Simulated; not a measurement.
# Density of states of 1T-TaSe₂ monolayer

1T-TaSe₂ monolayer; a = 3.437 Å in the plane. Computed with PBEsol (a plane-wave cutoff of 420 eV and 18 × 18 × 1 k-points). The curves are smoothed (Gaussian, σ = 0.12 eV). Zero is the Fermi level.

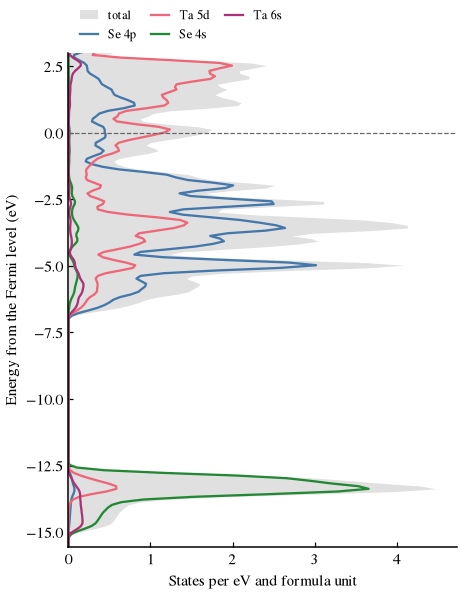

At the Fermi level the density of states is 1.5 states per eV and formula unit, mainly Ta 5d (69 %) with Se 4p (28 %). The Fermi level lies at a peak of the curve, which within 1.5 eV falls to 0.55 below and 0.88 above. From the Fermi level filled states run without a break down to −6.8 eV; the lowest 1 eV of this range is a mix of Se 4p (58 %), Ta 5d (24 %) and Ta 6s (13 %). The tallest filled peak in the plot stands near −13.4 eV and is mainly Se 4s (82 %) with Ta 5d (12 %).

Spin–orbit coupling is left out; with Ta it would split and shift some states. The real material distorts into a charge-density wave below some temperature, which this small cell can't hold.

Cost of the run (SCF, bands and DOS, PBEsol, TaSe2, 3 atoms, k-mesh 18×18×1, cutoff 420 eV): 3.7 s of wall time on 8 threads of Arm Neoverse V1, shared host.
